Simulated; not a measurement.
# Quasiparticle gap of BaNaBiWO6 (F-43m)

Aim: the quasiparticle gap of BaNaBiWO6 (F-43m), starting from PBE.

Program: an electronic-structure code. Level of theory: PBE, then G0W0 on it, plane waves, PAW. Results are calculated unless marked as measured.

### Step 1. The starting structure

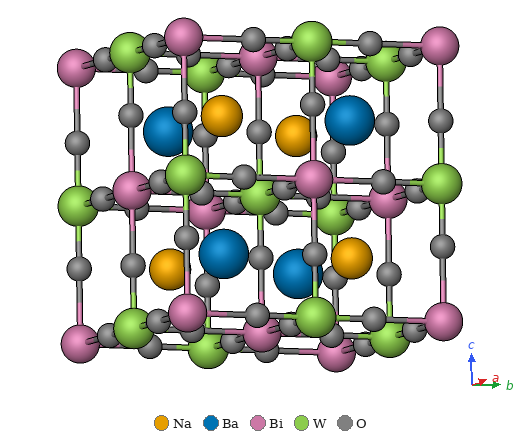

Start, viewed from a free direction; sodium orange, barium blue, bismuth pink, tungsten green, oxygen grey. This picture shows the conventional cell, with its axes. Some periodic images of atoms are drawn too.

Coordinates:

```cif
data_structure
_symmetry_space_group_name_H-M 'F-43m'
_symmetry_Int_Tables_number 216
_cell_length_a 8.5652
_cell_length_b 8.5652
_cell_length_c 8.5652
_cell_angle_alpha 90.000
_cell_angle_beta 90.000
_cell_angle_gamma 90.000
_cell_volume 628.37
loop_
_atom_site_label
_atom_site_type_symbol
_atom_site_symmetry_multiplicity
_atom_site_Wyckoff_symbol
_atom_site_fract_x
_atom_site_fract_y
_atom_site_fract_z
_atom_site_occupancy
Na1 Na 4 c 0.25000 0.25000 0.25000 1
Ba1 Ba 4 d 0.25000 0.25000 0.75000 1
Bi1 Bi 4 a 0.00000 0.00000 0.00000 1
W1 W 4 b 0.50000 0.00000 0.00000 1
O1 O 24 f 0.27200 0.00000 0.00000 1
```

The start is the Materials Project's (PBE, PBE+U or r2SCAN) relaxed structure. Spin-orbit coupling is left out unless a step names it.

### Step 2. Relaxation

Gaps follow bond lengths, so the structure is brought to rest first.

This step: DFT, PBE, plane waves, PAW; PAW set soft_1.

input.yaml reads:

```yaml
crystal:
  lattice:
    - [0.0, 4.28260784, 4.28260784]
    - [4.28260784, 0.0, 4.28260784]
    - [4.28260784, 4.28260784, 0.0]
  atoms:
    - { symbol: Na, position: [0.75, 0.75, 0.75] }
    - { symbol: Ba, position: [0.25, 0.25, 0.25] }
    - { symbol: Bi, position: [0.0, 0.0, 0.0] }
    - { symbol: W, position: [0.5, 0.5, 0.5] }
    - { symbol: O, position: [0.72799756, 0.27200244, 0.27200244] }
    - { symbol: O, position: [0.27200244, 0.72799756, 0.72799756] }
    - { symbol: O, position: [0.72799756, 0.72799756, 0.27200244] }
    - { symbol: O, position: [0.27200244, 0.27200244, 0.72799756] }
    - { symbol: O, position: [0.27200244, 0.72799756, 0.27200244] }
    - { symbol: O, position: [0.72799756, 0.27200244, 0.72799756] }
kpoints:
  mp_grid: { grid: [4, 4, 4] }
hamiltonian:
  xc: pbe
  pseudopotentials: { kind: paw, paw: { folder: soft_1 } }
scf:
  occupations: { method: fermi_dirac, width: 0.02 }
relax:
  f_tol: 0.02
  max_steps: 60
```

Launch:

```console
> dft run input.yaml --threads 2 --pin off --max-ram 92160MiB --backend cuda --events-out ev --progress --plain --runs-dir out --devices 1 --max-vram 13GiB
```

Numbers of over 12 decimals in the logs are rounded to 6 here.

The program printed:

```text
GPUs: using 1 of 1 available (devices: 1).
Engine: dft, x86_64-unknown-linux-gnu
Pseudopotentials: kind: paw
Pseudopotential: Na, paw, valence charge 9, recommended cutoff 420 eV (normal), soft_1/Na.paw
Pseudopotential: Ba, paw, valence charge 10, recommended cutoff 420 eV (normal), soft_1/Ba.paw
Pseudopotential: Bi, paw, valence charge 15, recommended cutoff 420 eV (normal), soft_1/Bi.paw
Pseudopotential: W, paw, valence charge 14, recommended cutoff 420 eV (normal), soft_1/W.paw
Pseudopotential: O, paw, valence charge 6, recommended cutoff 420 eV (normal), soft_1/O.paw
Functional definition: PBE
  parameter kappa = 0.804
  parameter beta = 0.066725
  exchange = pbe_x(kappa = kappa, mu = beta*pi^2/3)
  correlation = pbe_c(beta = beta)
device memory: the entry about to start is reckoned to put 2.6 GiB on a device that reports 50.4 GiB free (of which the cap on the GPU budget leaves the run 13.0 GiB)
GPU FFT provider: cuFFT
GPU libraries: cuBLAS 13.8.2, cuFFT 12.4.0, cuSOLVER 12.3.4
Crystal: 10 atoms, lattice volume = 157.092 Å³
Basis set: ecut = 420 eV, 3119 PW (Γ), exchange–correlation on 90×90×90 points (8 copies of the dense FFT grid, shifted against one another)
Bands: 52, of which v1, the nominal top of the filled ones, is band 42 counted from 1 (41 counted from 0)
Symmetry: 24 space group operations
Space group: F-43m (ITA 216), of the structure as read, at distance tolerance 5.4e-5 Å
k-points: 8 of 64 (time reversal used)
Non-local potential: Na, projectors of the file, l = 0: 3, l = 1: 2, l = 2: 1
Non-local potential: Ba, projectors of the file, l = 0: 3, l = 1: 2, l = 2: 2, l = 3: 2
Non-local potential: Bi, projectors of the file, l = 0: 2, l = 1: 2, l = 2: 2, l = 3: 1
Non-local potential: W, projectors of the file, l = 0: 3, l = 1: 2, l = 2: 2, l = 3: 1
Non-local potential: O, projectors of the file, l = 0: 2, l = 1: 2, l = 2: 1
PAW form: soft (Blöchl's): semilocal exchange-correlation on the pseudo side does not see the compensation charge
PAW one-centre angular grid: Na, 110 points (default); XC on 64 Gauss nodes
PAW one-centre angular grid: Ba, 194 points (default); XC on 64 Gauss nodes
PAW one-centre angular grid: Bi, 590 points (default); XC on 64 Gauss nodes
PAW one-centre angular grid: W, 590 points (default); XC on 64 Gauss nodes
PAW one-centre angular grid: O, 110 points (default); XC on 64 Gauss nodes
Initial density: superposition of atomic densities (chi_scale 0.1, normalization cell, long waves kept (reshape's long-wave potential 0.01 eV rms))
Initial wavefunctions: pseudopotential atomic-orbital guess
GPU buffer pool allocated for 91125 grid points (all kernels)
GPU transforms: local potential and band sums: pruned to the plane-wave sphere, on 45×45×45
Functional: x = pbe(κ = 0.804, μ = 0.219515), c = pbe(β = 0.066725)
SCF iter   1: F=—  HF=-33635.691938 eV  |F-HF|=—  |Δ(HF+E_count)|=         —  Δρ=7.37e-2  dr2=1.57e1  ethr=3.10e-3  ⟨swp⟩=10.9  Hψ=2031  notcnv=0  defer=1
preconditioner: auto → Resta (q_TF=auto, 2.458 Å⁻¹)  ε∞=3.9  [insulator: Δε(μ)=2.754 eV  Ē_g=14.179 eV  σ=0.020 eV  W_gap=1.00  n_scr=50 (ndim 8)  ℏωp=24.1 eV  f_vac=0.000  D(μ)=0.00/eV (n_scr^D=0)  ε∞_Penn≈3.9]
SCF iter   2: F=—  HF=-33631.876029 eV  |F-HF|=—  |Δ(HF+E_count)|=    3.82e0  Δρ=3.39e-2  dr2=1.72e0  ethr=3.10e-3  ⟨swp⟩=3.9  Hψ=1087  notcnv=0  defer=13
SCF iter   3: F=—  HF=-33631.493480 eV  |F-HF|=—  |Δ(HF+E_count)|=   3.83e-1  Δρ=1.35e-2  dr2=3.94e-1  ethr=2.05e-3  ⟨swp⟩=3.8  Hψ=683  notcnv=0  defer=13
SCF iter   4: F=—  HF=-33631.420802 eV  |F-HF|=—  |Δ(HF+E_count)|=   7.27e-2  Δρ=3.55e-3  dr2=3.19e-2  ethr=4.69e-4  ⟨swp⟩=3.8  Hψ=858  notcnv=0  defer=19
SCF iter   5: F=—  HF=-33631.422980 eV  |F-HF|=—  |Δ(HF+E_count)|=   2.18e-3  Δρ=8.28e-4  dr2=1.13e-3  ethr=3.80e-5  ⟨swp⟩=3.8  Hψ=826  notcnv=0  defer=24
SCF iter   6: F=—  HF=-33631.424235 eV  |F-HF|=—  |Δ(HF+E_count)|=   1.26e-3  Δρ=2.44e-4  dr2=1.16e-4  ethr=1.34e-6  ⟨swp⟩=2.0  Hψ=796  notcnv=0  defer=24
SCF iter   7: F=—  HF=-33631.424235 eV  |F-HF|=—  |Δ(HF+E_count)|=   8.92e-8  Δρ=8.73e-5  dr2=2.44e-5  ethr=1.38e-7  ⟨swp⟩=2.0  Hψ=673  notcnv=0  defer=24
SCF iter   8: F=-33631.424227 eV  HF=-33631.424227 eV  |F-HF|=3.48e-7  |Δ(HF+E_count)|=   8.03e-6  Δρ=2.62e-5  dr2=1.47e-6  ethr=1.19e-8  ⟨swp⟩=4.0  Hψ=1437  notcnv=0
SCF 1 converged in 8 iterations: F = -33631.424227 eV  dr2 = 1.47e-6
  greatest PAW one-centre occupation: 1.000 electrons in one spin orbital (limit 2), on the W atom at site 3 (counted from 0), in its partial waves of l = 0
relax step   1: F+E_penalty+E_count = -33631.42422690 eV  Δ(F+E_penalty+E_count) = +0.000e0 eV  max|allowed force component| = 5.850e-1 eV/Å  Δτ_max = 0.0000 Å  (8 SCF iters, dr2 threshold 1.00e-5 eV, accepted)
[...]
relax step   2: F+E_penalty+E_count = -33631.45024601 eV  Δ(F+E_penalty+E_count) = -2.602e-2 eV  max|allowed force component| = 1.410e-1 eV/Å  Δτ_max = 0.0192 Å  (5 SCF iters, dr2 threshold 2.14e-5 eV, accepted)
[...]
relax step   3: F+E_penalty+E_count = -33631.45178182 eV  Δ(F+E_penalty+E_count) = -1.536e-3 eV  max|allowed force component| = 2.222e-4 eV/Å  Δτ_max = 0.0036 Å  (3 SCF iters, dr2 threshold 1.24e-6 eV, accepted)
[...]
relax step   4: F+E_penalty+E_count = -33631.45178200 eV  Δ(F+E_penalty+E_count) = -1.757e-7 eV  max|allowed force component| = 2.902e-4 eV/Å  Δτ_max = 0.0000 Å  (4 SCF iters, accepted)
SCF converged after 4 iterations
Free energy (F): -33631.451782 eV
Harris-Foulkes:  -33631.451782 eV  (|F-HF|=3.49e-10)
Internal energy: -33631.451782 eV  (E = F + TS)
E sigma→0 (E₀):  -33631.451782 eV
Fermi energy:    9.347541 eV
--- Per-component energies (eV) ---
  E_band       = -608.078736
  E_kinetic    = 1944.804248
  E_local      = -6399.706467  (includes V_loc(G=0)·N_el)
  E_nonlocal   = 1069.065944
  E_hartree    = 2355.507792
  E_xc         = -1085.126725
  E_vxc        = -1086.750379  (∫ρ·V_xc dr)
  E_paw        = -25698.564295  (= ΣΔE_a)
  E_vpaw       = -846.513031  (= ΣTr[D̂ρ^β])
  E_aug_tail   = 0.004890  (compensation charges beyond the density's cutoff)
  E_ewald      = -5817.437170
  E_smearing   = -0.000000  (= −TS)
  E_closure    = -0.000000  (closes the sum)
  Σ components = -33631.451782   (vs F -33631.451782, Δ=0.00e0)
--- Forces (eV/Å), atoms counted from 1 ---
  atom   1  Na    -0.00000000     0.00000000    -0.00000000
  atom   2  Ba     0.00000000    -0.00000000    -0.00000000
  atom   3  Bi     0.00000000    -0.00000000    -0.00000000
  atom   4  W     -0.00000000     0.00000000    -0.00000000
  atom   5  O     -0.00029021     0.00000000    -0.00000000
  atom   6  O      0.00029021    -0.00000000    -0.00000000
  atom   7  O      0.00000000    -0.00000000     0.00029021
  atom   8  O     -0.00000000     0.00000000    -0.00029021
  atom   9  O     -0.00000000    -0.00029021     0.00000000
  atom  10  O      0.00000000     0.00029021    -0.00000000
  max |Σ_I F_I| component: 1.86e-17 eV/Å
--- Relaxed structure (4 steps of the walk, 4 accepted, 0 SCFs on fresh bases) ---
  F+E_penalty+E_count = -33631.45178200 eV   max|allowed force component| = 2.902e-4 eV/Å
  atoms:
    - { symbol: Na, position: [0.75, 0.75, 0.75] }
    - { symbol: Ba, position: [0.25, 0.25, 0.25] }
    - { symbol: Bi, position: [0, 0, 0] }
    - { symbol: W, position: [0.5, 0.5, 0.5] }
    - { symbol: O, position: [0.726179, 0.273821, 0.273821] }
    - { symbol: O, position: [0.273821, 0.726179, 0.726179] }
    - { symbol: O, position: [0.726179, 0.726179, 0.273821] }
    - { symbol: O, position: [0.273821, 0.273821, 0.726179] }
    - { symbol: O, position: [0.273821, 0.726179, 0.273821] }
    - { symbol: O, position: [0.726179, 0.273821, 0.726179] }
```

Elapsed: 6.8 s, on 1 × NVIDIA H100 80GB HBM3 (shared by 6 runs) with 2 threads of AMD EPYC 7R13 (Zen 3), shared host; peak memory 1 GiB; 7.7 s of CPU time.

Step by step:

| step | energy less that of the first step (eV) | largest force component (eV/Å) |
| --- | --- | --- |
| 1 | 0.0000 | 0.5850 |
| 2 | -0.0260 | 0.1410 |
| 3 | -0.0276 | 0.0002 |
| 4 | -0.0276 | 0.0003 |

Forces are held to the 24 operations that the run works with; a distortion that breaks them can't arise in this run.

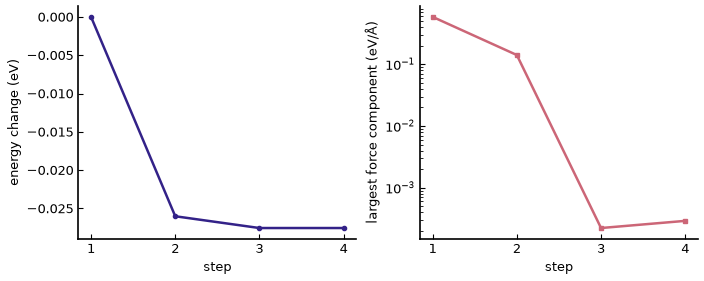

Energy and largest force along the relaxation.

The atoms that moved most (Å):

| atom | dx | dy | dz | length |
| --- | --- | --- | --- | --- |
| O7 | 0.000 | 0.000 | -0.016 | 0.016 |
| O6 | -0.016 | 0.000 | 0.000 | 0.016 |
| O10 | 0.000 | -0.016 | 0.000 | 0.016 |
| O8 | 0.000 | 0.000 | 0.016 | 0.016 |
| O9 | 0.000 | 0.016 | 0.000 | 0.016 |
| O5 | 0.016 | 0.000 | 0.000 | 0.016 |

### Step 3. Bands along the symmetry lines

Levels along a band path, at the cheap level, show where the edges lie and whether the meshes to come will hold them.

input.yaml reads:

```yaml
crystal:
  lattice:
    - [0.0, 4.28260784, 4.28260784]
    - [4.28260784, 0.0, 4.28260784]
    - [4.28260784, 4.28260784, 0.0]
  atoms:
    - { symbol: Na, position: [0.75, 0.75, 0.75] }
    - { symbol: Ba, position: [0.25, 0.25, 0.25] }
    - { symbol: Bi, position: [0.0, 0.0, 0.0] }
    - { symbol: W, position: [0.5, 0.5, 0.5] }
    - { symbol: O, position: [0.7261785325, 0.2738214675, 0.2738214675] }
    - { symbol: O, position: [0.2738214675, 0.7261785325, 0.7261785325] }
    - { symbol: O, position: [0.7261785325, 0.7261785325, 0.2738214675] }
    - { symbol: O, position: [0.2738214675, 0.2738214675, 0.7261785325] }
    - { symbol: O, position: [0.2738214675, 0.7261785325, 0.2738214675] }
    - { symbol: O, position: [0.7261785325, 0.2738214675, 0.7261785325] }
kpoints:
  mp_grid: { grid: [6, 6, 6] }
  band_path:
    path:
      - [[0.0, 0.0, 0.0], [-0.5, -0.5, 0.0], [-0.375, -0.375, 0.25]]
      - [[-0.375, 0.0, 0.375], [0.0, 0.0, 0.0], [0.0, 0.0, 0.5], [-0.5, -0.25, 0.25], [-0.5, -0.5, 0.0]]
    npoints: 10
hamiltonian:
  xc: pbe
  pseudopotentials: { kind: paw, paw: { folder: soft_1 } }
scf:
  occupations: { method: fermi_dirac, width: 0.02 }
  n_extra_bands: 7
output:
  eigenvalues: true
  forces: true
  stress: true
  write_density: true
  write_potential: true
  elf: true
  volumetric_format: npy
```

The program printed:

```text
[...]
GPUs: using 1 of 1 available (devices: 1).
[...]
GPU FFT provider: cuFFT
GPU libraries: cuBLAS 13.8.2, cuFFT 12.4.0, cuSOLVER 12.3.4
Crystal: 10 atoms, lattice volume = 157.092 Å³
Basis set: ecut = 420 eV, 3119 PW (Γ), exchange–correlation on 90×90×90 points (8 copies of the dense FFT grid, shifted against one another)
Bands: 49, of which v1, the nominal top of the filled ones, is band 42 counted from 1 (41 counted from 0)
Symmetry: 24 space group operations
[...]
k-points: 16 of 216 (time reversal used)
[...]
GPU buffer pool allocated for 91125 grid points (all kernels)
[...]
SCF iter   1: F=—  HF=-33635.621084 eV  |F-HF|=—  |Δ(HF+E_count)|=         —  Δρ=7.33e-2  dr2=1.52e1  ethr=3.10e-3  ⟨swp⟩=12.8  Hψ=3834  notcnv=0
[...]
SCF iter  10: F=-33631.452565 eV  HF=-33631.452565 eV  |F-HF|=5.02e-9  |Δ(HF+E_count)|=   4.84e-8  Δρ=2.22e-6  dr2=7.13e-9  ethr=1.19e-10  ⟨swp⟩=19.2  Hψ=7676  notcnv=0
SCF 1 converged in 10 iterations: F = -33631.452565 eV  dr2 = 7.13e-9
[...]
NSCF: frozen V_eff on 62 k-points
SCF converged after 10 iterations
Free energy (F): -33631.452565 eV
[...]
Internal energy: -33631.452565 eV  (E = F + TS)
E sigma→0 (E₀):  -33631.452565 eV
Fermi energy:    9.347439 eV
[...]
--- Forces (eV/Å), atoms counted from 1 ---
  atom   1  Na    -0.00000000     0.00000000     0.00000000
  atom   2  Ba     0.00000000    -0.00000000     0.00000000
  atom   3  Bi     0.00000000    -0.00000000     0.00000000
  atom   4  W     -0.00000000     0.00000000     0.00000000
  atom   5  O     -0.00083302     0.00000000    -0.00000000
  atom   6  O      0.00083302    -0.00000000     0.00000000
  atom   7  O      0.00000000    -0.00000000     0.00083302
  atom   8  O     -0.00000000     0.00000000    -0.00083302
  atom   9  O     -0.00000000    -0.00083302     0.00000000
  atom  10  O      0.00000000     0.00083302    -0.00000000
  max |Σ_I F_I| component: 1.94e-17 eV/Å
--- Stress (GPa, compression-positive) ---
       -1.519049      -0.000000      -0.000000
        0.000000      -1.519049       0.000000
       -0.000000       0.000000      -1.519049
  P = ⅓ Tr σ = -1.5190 GPa (-15.190 kbar)
--- Band table (eV; the first three rows and the last of 16) ---
  k-point 0: bands = [... 38 lower, 6.6660, 7.5133, 7.5133, 7.5133, 10.8039, 10.8039, 10.8039, 12.1961, ... 3 higher]
  k-point 1: bands = [... 38 lower, 7.2644, 7.4018, 7.4018, 7.4621, 10.7289, 10.8597, 10.8597, 12.2243, ... 3 higher]
  k-point 2: bands = [... 38 lower, 7.1531, 7.1531, 7.3421, 8.0056, 10.5038, 10.8929, 10.8929, 12.3476, ... 3 higher]
  k-point 15: bands = [... 38 lower, 6.7839, 7.0101, 7.1711, 7.3537, 10.7242, 11.1964, 11.5072, 12.5301, ... 3 higher]
```

The job ended after 10 s (1 × NVIDIA H100 80GB HBM3 (shared by 6 runs) with 2 threads; peak memory 1.1 GiB; 7.8 s of CPU time).

This step gave:

```yaml
pressure: -1.519 GPa
filled_bands: 42
gap: 2.013 eV
valence_top_at: L
conduction_bottom_at: L
least_direct_gap: 2.013 eV
```

The gap is direct, at (0.000, 0.000, 0.500).

The electronic bands at the labelled points (eV, zero at the top of the highest nominally filled band):

| point | band 39 | band 40 | band 41 | band 42 | band 43 | band 44 | band 45 | band 46 |
| --- | --- | --- | --- | --- | --- | --- | --- | --- |
| Γ | -1.68 | -0.83 | -0.83 | -0.83 | 2.46 | 2.46 | 2.46 | 3.86 |
| X | -1.86 | -1.48 | -1.48 | -0.85 | 2.24 | 3.17 | 3.17 | 4.76 |
| U | -1.47 | -1.36 | -1.23 | -1.00 | 2.33 | 2.90 | 3.06 | 4.35 |
| jump to K | -1.47 | -1.36 | -1.23 | -1.00 | 2.33 | 2.90 | 3.06 | 4.35 |
| Γ | -1.68 | -0.83 | -0.83 | -0.83 | 2.46 | 2.46 | 2.46 | 3.86 |
| L | -1.33 | -1.33 | -1.07 | 0.00 | 2.01 | 2.53 | 2.53 | 4.00 |
| W | -1.55 | -1.22 | -1.09 | -0.92 | 2.50 | 2.68 | 3.17 | 3.93 |
| X | -1.86 | -1.48 | -1.48 | -0.85 | 2.24 | 3.17 | 3.17 | 4.76 |

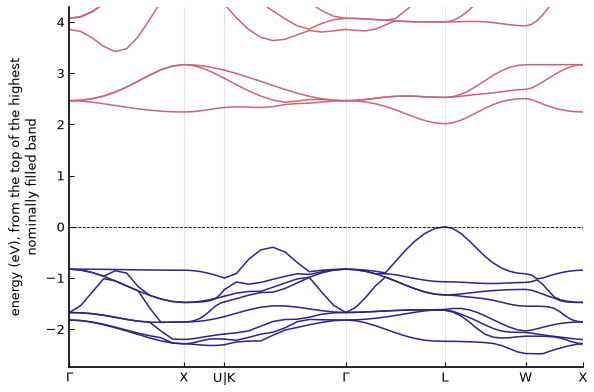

Electronic bands along the path; lines of filled and empty bands in two colours.

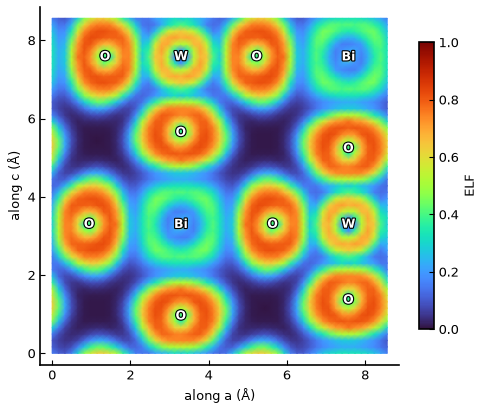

ELF in the ac plane of the conventional cell at fractional y = 0.000, with atoms of Bi and W and O within 0.2 Å of it. It is the smooth field of the valence electrons, not physical close to the nuclei. The map starts off the cell's origin, so that atoms lie inside it.

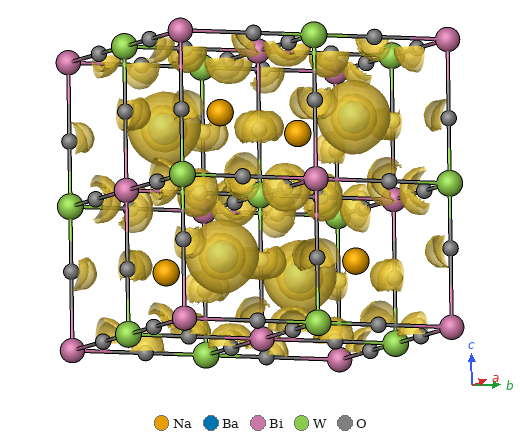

Surface of ELF = 0.8.

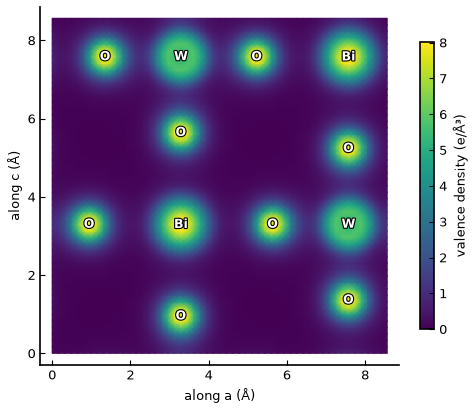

Valence density in the ac plane of the conventional cell at fractional y = 0.000, with atoms of Bi and W and O within 0.2 Å of it. It is the smooth field of the valence electrons, not physical close to the nuclei. The map starts off the cell's origin, so that atoms lie inside it.

(Continued in part 2 of 2.)

[Paths, hosts, dates, memory and timing lines, banners, echoed tables and standing remarks are left out of the program output.]

[Logs are printed without paths, hosts, clocks, repeated set-up lines and the standing remarks that a program may print on its own settings, such as how far it seeks lower states.]

[Runs of the session that timed out or met a known fault of the program may be left out.]

[Cells called generated may have been cut or substituted from an entry of the Crystallography Open Database or the Materials Project.]

[Hosts, paths, dates, database ids (printed as entryN), source tags and the programs' standing remarks are cut or masked in the printed files.]
